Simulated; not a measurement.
# ZnO: zone-centre modes as displacements

Zincite (ZnO, space group P6₃mc, No. 186), a = 3.279 Å and c = 5.294 Å. Drawn are three of the zone-centre modes. The arrows give direction and relative size of each atom's displacement. Modes computed with PBE by linear response (a plane-wave cutoff of 420 eV and 9 × 9 × 6 k-points), at the computed lattice constants.

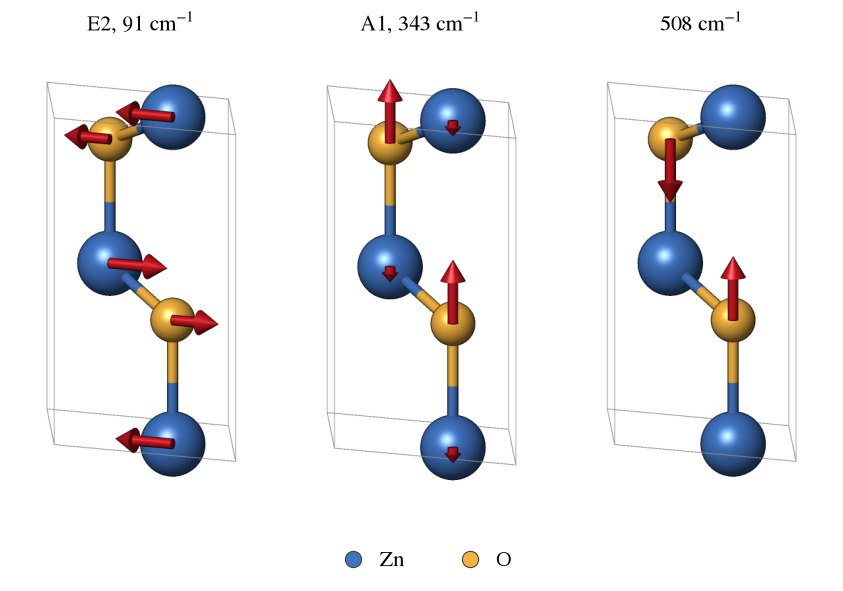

- The E2 mode at 91 cm⁻¹ is twofold, so the motion can also point elsewhere; in it Zn has 86 % of the kinetic energy. It absorbs no infrared light.
- The A1 mode at 343 cm⁻¹: O has 80 % of the kinetic energy. It absorbs infrared light.
- The mode at 508 cm⁻¹: O has 99 % of the kinetic energy. It absorbs no infrared light.
- For polar vibrations these are the transverse frequencies; the longitudinal partner, which the crystal's own electric field lifts, lies higher.

The run (DFPT phonons, PBE, ZnO, 4 atoms, k-mesh 9×9×6, cutoff 420 eV) took 59 s on 4 threads of Arm Neoverse V2, shared host.
